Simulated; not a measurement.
**Single-point calculation, with input and output: MnTlF3**

- system: MnTlF3 (5 atoms in the cell)
- method: DFT PBE, scalar-relativistic, plane waves, PAW, spin-polarised

The structure derives from a Materials Project entry. Figures and captions count atoms from 1; the log counts them from 0 in places.

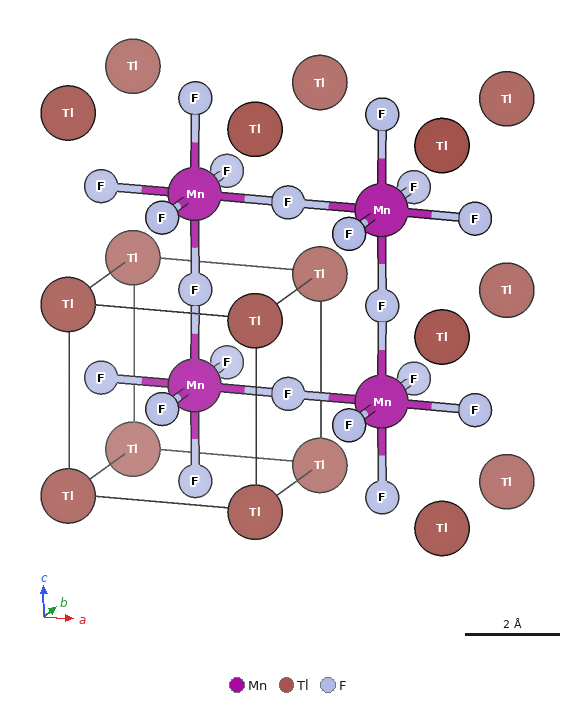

Figure 1. The structure (ball-and-stick view of the cell of the calculation, repeated 2 × 1 × 2, seen slightly off an axis). An atom can appear more than once, as a periodic image.

**Input**
```yaml
crystal:
  lattice:
    - [2.9952884979, -2.9950937515, 0.0]
    - [2.9952884979, 2.9950937515, 0.0]
    - [-0.0018581526, 0.0, 4.2336875318]
  atoms:
    - { symbol: Mn, position: [0.4977693, 0.4977693, 0.48808947], spin: 4.18 }
    - { symbol: Tl, position: [0.99551631, 0.99551631, 0.9906768] }
    - { symbol: F, position: [0.99807634, 0.49752358, 0.48642039], spin: 0.08 }
    - { symbol: F, position: [0.50078372, 0.50078372, 0.98767386], spin: 0.08 }
    - { symbol: F, position: [0.49752358, 0.99807634, 0.48642039], spin: 0.08 }
magnetization:
  spin_polarized: true
basis:
  ecutwfc: 420
  fft_grid_basis: typed
kpoints:
  mp_grid: { grid: [6, 6, 6] }
hamiltonian:
  xc: pbe
  pseudopotentials: { kind: paw }
scf:
  occupations: { method: gaussian, width: 0.05 }
  n_extra_bands: 10
output:
  forces: true
  stress: false
  eigenvalues: true
  bader: false
  write_density: false
  volumetric_format: npy
  populations: true
  band_densities:
    - { e_range: [-1.11, -0.5] }
    - { e_range: [0.5, 1.11] }
    - { e_range: [-3.16, -0.48] }
    - { e_range: [-8.67, -3.63] }
    - { e_range: [-12.09, -11.87] }
    - { e_range: [-24.94, -24.3] }
  dos:
    e_range: [-30, 8]
    de: 0.02
    method: { smearing: { sigma: 0.03, scheme: gaussian } }
    projected: { site_lists: { F: [F], Mn: [Mn], Tl: [Tl] } }
checkpoint:
  read: start.run
  write: ck
  compress: false
  write_wavefunctions: false
  write_every: 100000
```

Hardware: 2 threads of Arm Neoverse N1, 98 GiB of memory available, shared host.

Launch command:
```bash
dft run input.yaml --threads 2 --pin off --max-ram 4096MiB --backend cpu --events-out ev --progress --plain --runs-dir out
```

**The program's output**
```
Warning: checkpoint.read: spin seed differs: saved 072225621599…, current 56b53e0df873…; the loaded state replaces the seed-built initial guess (but the starting_ns of a DFT+U solve that opens without the state's occupation matrices), so the run may converge into the producing seed's basin, or, where the symmetry group that follows from this deck's starting moments and starting_ns does not hold the saved magnetisation, lose that magnetisation at its first build. Where atoms have moved since the state was saved, this difference can also decide whether moments are moved with them. A self-consistent run of this deck without the state starts from its starting moments and, under a DFT+U term, its starting_ns
scf.n_extra_bands = 10 over 25 filled bands (N_el = 49.0): the run solves 35 bands
Engine: dft, aarch64-unknown-linux-gnu
Pseudopotentials: kind: paw
Pseudopotential: Mn, paw, valence charge 15, recommended cutoff 420 eV (normal), Mn.paw
Pseudopotential: Tl, paw, valence charge 13, recommended cutoff 420 eV (normal), Tl.paw
Pseudopotential: F, paw, valence charge 7, recommended cutoff 420 eV (normal), F.paw
Functional definition: PBE
  parameter kappa = 0.804
  parameter beta = 0.06672455060314922
  exchange = pbe_x(kappa = kappa, mu = beta*pi^2/3)
  correlation = pbe_c(beta = beta)
Crystal: 5 atoms, lattice volume = 75.962 Å³
Basis set: ecut = 420 eV, 1503 PW (Γ), exchange–correlation on 60×60×60 points (8 copies of the dense FFT grid, shifted against one another)
Bands: 35, of which v1, the nominal top of the filled ones, is band 25 counted from 1 (24 counted from 0)
Symmetry: 2 space group operations
Space group: Cm (ITA 8), of the structure as read, at distance tolerance 4.2e-5 Å
Magnetic group: BNS 8.32 (UNI 39), of the structure as read, at distance tolerance 4.2e-5 Å
k-points: 68 of 216 (time reversal used)
Non-local potential: Mn, projectors of the file, l = 0: 3, l = 1: 2, l = 2: 3, l = 3: 1
Non-local potential: Tl, projectors of the file, l = 0: 2, l = 1: 2, l = 2: 2, l = 3: 1
Non-local potential: F, projectors of the file, l = 0: 2, l = 1: 2, l = 2: 1
PAW form: soft (Blöchl's): semilocal exchange-correlation on the pseudo side does not see the compensation charge
PAW one-centre angular grid: Mn, 590 points (default); XC on 64 Gauss nodes
PAW one-centre angular grid: Tl, 590 points (default); XC on 64 Gauss nodes
PAW one-centre angular grid: F, 110 points (default); XC on 64 Gauss nodes
Initial density: read from a saved state, or passed on in memory by an earlier SCF of this step, an earlier step, the calling program or the single point that the run made first
Stability of the state it starts from, as read at its close in the collinear treatment: not read negative (Ritz values of 1 − χ₀K, real part plus size of imaginary part, from 0.96 to 1.0, by its mixing steps under the symmetry group of the SCF that read it); its run was given moments
Starting moments: Σ|m| = 4.42 μB on 4 of 5 sites; this step starts from the density that it was given
Initial wavefunctions: pseudopotential atomic-orbital guess
Functional: x = pbe(κ = 0.804, μ = 0.2195149727645171), c = pbe(β = 0.06672455060314922)
iter 1 solved again at ethr=5.59e-8 eV; its pass at ethr=3.10e-3 eV (dr2=2.74e-5 eV) is discarded
SCF iter   1: F=—  HF=-17770.361709 eV  |F-HF|=—  |Δ(HF+E_count)|=         —  Δρ=1.51e-6 (↑1.51e-6 ↓1.38e-6)  dr2=3.66e-9  dr2_m=3.11e-10  M=5.000 μB ∫|m|=5.003 μB  β_m=0.30  ethr=5.59e-8  ⟨swp⟩=3.0  Hψ=32273  notcnv=0
eigensolver tolerance schedule: the retry pair's looser diagonalisation over-reported the residual by 7487.29 of it (diagonalisation noise at 0.16 of the residual, at the tolerance the schedule requests for it); recorded, not acted on — ethr = c·dr2/N_el stays at c = 1.0e-1
preconditioner: auto → Resta (q_TF=auto, 2.536 Å⁻¹)  ε∞=4.1  [insulator: Δε(μ)=1.025 eV  Ē_g=15.610 eV  σ=0.050 eV  W_gap=1.00  n_scr=18 (ndim 8)  ℏωp=27.3 eV  f_vac=0.024  D(μ)=0.00/eV (n_scr^D=0)  ε∞_Penn≈4.1]
spin=Collinear: Resta preconditioning applied to the charge; magnetization (m = ρ↑ − ρ↓) channel mixes plain (no charge-response kernel on spin).
SCF iter   2: F=-17770.361709 eV  HF=-17770.361709 eV  |F-HF|=2.31e-9  |Δ(HF+E_count)|=   1.43e-8  Δρ=9.58e-7 (↑9.58e-7 ↓8.75e-7)  dr2=1.82e-9  dr2_m=1.66e-10  M=5.000 μB ∫|m|=5.003 μB  ethr=7.47e-12  ⟨swp⟩=5.9  Hψ=16621  notcnv=0
SCF 1 converged in 2 iterations: F = -17770.361709 eV  dr2 = 1.82e-9
  greatest PAW one-centre occupation: 1.005 electrons in one spin orbital (limit 2), on the Mn atom at site 0 (counted from 0), in its partial waves of l = 1
SCF converged after 2 iterations
Magnetization: 5.0000 μB (27.0000 up, 22.0000 down)
Absolute magnetization: 5.0032 μB (∫|ρ↑−ρ↓|, with the PAW one-centre terms)
Spin contamination: 0.0039 ħ² per cell (⟨S²⟩ above its minimum at these occupations)
Per-site moments (μB) at R_I (Å): [(4.178476212409597, 0.8725008468087592), (0.0011391662810252235, 1.222549086520871), (0.07584009052797747, 0.8731095899717262), (0.0758933262359163, 0.8725008468087592), (0.07584009052797644, 0.8731095899717262)]
Free energy (F): -17770.361709 eV
Harris-Foulkes:  -17770.361709 eV  (|F-HF|=2.31e-9)
Internal energy: -17770.361709 eV  (E = F + TS)
E sigma→0 (E₀):  -17770.361709 eV
Fermi energy:    9.044044 eV
--- Per-component energies (eV) ---
  E_band       = -408.493379
  E_kinetic    = 1249.266038
  E_local      = -5088.004015  (includes V_loc(G=0)·N_el)
  E_nonlocal   = 795.358682
  E_hartree    = 2002.224908
  E_xc         = -581.204119
  E_vxc        = -590.317804  (∫ρ·V_xc dr)
  E_paw        = -12072.314960  (= ΣΔE_a)
  E_vpaw       = -779.253176  (= ΣTr[D̂ρ^β])
  E_aug_tail   = 0.006140  (compensation charges beyond the density's cutoff)
  E_ewald      = -4075.694383
  E_smearing   = -0.000000  (= −TS)
  E_closure    = -0.000000  (closes the sum)
  Σ components = -17770.361709   (vs F -17770.361709, Δ=0.00e0)
--- Forces (eV/Å), atoms counted from 1 ---
  atom   1  Mn    -0.00629554     0.00000000     0.00366935
  atom   2  Tl     0.01764728    -0.00000000    -0.01434180
  atom   3  F      0.00313304     0.00029732     0.00579757
  atom   4  F     -0.01754851     0.00000000    -0.00098490
  atom   5  F      0.00313304    -0.00029732     0.00579757
  max |Σ_I F_I| component: 6.93e-5 eV/Å
--- Band table (eV; the first three rows and the last of 136) ---
  k-point 0 ↑: bands = ["-72.9187", "-41.6941", "-41.6941", "-41.6938", "-15.8638", "-15.4335", "-15.4311", "-2.9686", "-2.9683", "-2.9029", "-2.9027", "-2.9026", "1.7023", "1.7041", "1.7043", "2.6359", "3.3884", "3.3884", "3.3901", "3.4216", "3.4219", "3.4222", "5.9208", "5.9210", "5.9218", "6.5089", "6.5108", "12.6281", "13.7445", "13.7478", "13.7513", "17.0050", "17.0071", "21.3126", "21.3276"]
  k-point 1 ↑: bands = ["-72.9186", "-41.6944", "-41.6941", "-41.6940", "-15.8313", "-15.4443", "-15.4296", "-2.9801", "-2.9492", "-2.9208", "-2.9207", "-2.9018", "1.4527", "1.7747", "1.7754", "2.2353", "3.2448", "3.2456", "3.3869", "3.4355", "3.4359", "3.9068", "5.9202", "6.0685", "6.0686", "6.5100", "6.8437", "11.8598", "13.6890", "13.6921", "13.8219", "17.2424", "18.1732", "19.9787", "19.9809"]
  k-point 2 ↑: bands = ["-72.9186", "-41.6954", "-41.6940", "-41.6940", "-15.7567", "-15.4751", "-15.4266", "-3.0037", "-2.9562", "-2.9561", "-2.9104", "-2.8997", "1.1514", "1.5769", "1.9526", "1.9528", "2.9262", "2.9263", "3.3783", "3.4930", "3.4934", "4.7903", "5.9191", "6.3339", "6.3342", "6.5121", "7.2815", "10.4601", "13.5747", "13.5774", "14.6372", "17.7969", "18.6778", "19.0229", "19.0254"]
  k-point 67 ↓: bands = ["-67.8610", "-36.7428", "-36.7428", "-36.7424", "-15.3434", "-15.3399", "-15.3398", "-2.9153", "-2.9153", "-2.9152", "-2.8557", "-2.8556", "0.8637", "1.9375", "1.9395", "1.9408", "2.3060", "2.3094", "3.7791", "3.9953", "3.9956", "3.9990", "10.9784", "10.9796", "10.9796", "12.4841", "12.4871", "12.4939", "12.4971", "12.4985", "16.1364", "16.1366", "16.1375", "17.7170", "25.3681"]
--- Löwdin populations: 5 sites ---
  site symbol       q [e]    m [muB]
     0     Mn     13.5986     4.7104
     1     Tl     12.5335     0.0077
     2      F      7.5825     0.0876
     3      F      7.5824     0.0878
     4      F      7.5825     0.0876
  spilling = 0.002460 (of n_electrons = 49.000000)
--- Band densities, each state counted as filled ---
  window                                       electrons  max residual (eV)  cut levels
  e_range: [-1.11, -0.5]             0.625000 + 0.000000             4.5e-6           0
  e_range: [0.5, 1.11]               0.069444 + 0.069444             3.1e-4           0
  e_range: [-3.16, -0.48]            5.000000 + 0.000000             4.7e-6           0
  e_range: [-8.67, -3.63]          10.000000 + 10.000000             4.7e-6           0
  e_range: [-12.09, -11.87]          5.000000 + 5.000000             1.7e-6           0
  e_range: [-24.94, -24.3]           3.000000 + 3.000000             4.0e-6           0
```

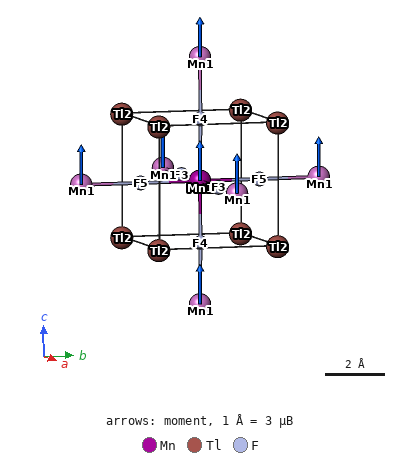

Figure 2. Magnetic moments of the sites as blue arrows (ball-and-stick view of the cell of the calculation, seen slightly off an axis; neighbours outside the cell are drawn fainter; atoms are numbered from 1 in the order of the input); small moments hardly show. The run is collinear, so the axis drawn is arbitrary. Site moments: Mn1 (4.18 μB); all 3 F atoms (0.08 μB). They are counted near the atoms and needn't add up to the moment of the cell.

**Results in brief**

- outcome: converged
- space group (tolerance 0.01 Å): Cm (8)
- electrons treated: 49
- free energy: −17770.3617 eV
- Fermi energy: 9.044 eV
- gap on the k-point mesh: 1.03 eV
- net moment of the cell: 5.00 μB
- integrated absolute moment: 5.00 μB
- largest force (length of the vector): 0.023 eV/Å
- wall time: 26 s (CPU time 49 s)
- peak memory: 0.51 GiB

**Remarks**

The program warns: the state was not tested for a lower one. Semilocal DFT without U tends to delocalise the d electrons of such compounds and to underestimate the gap. Spin–orbit coupling is left out, which matters for Tl.
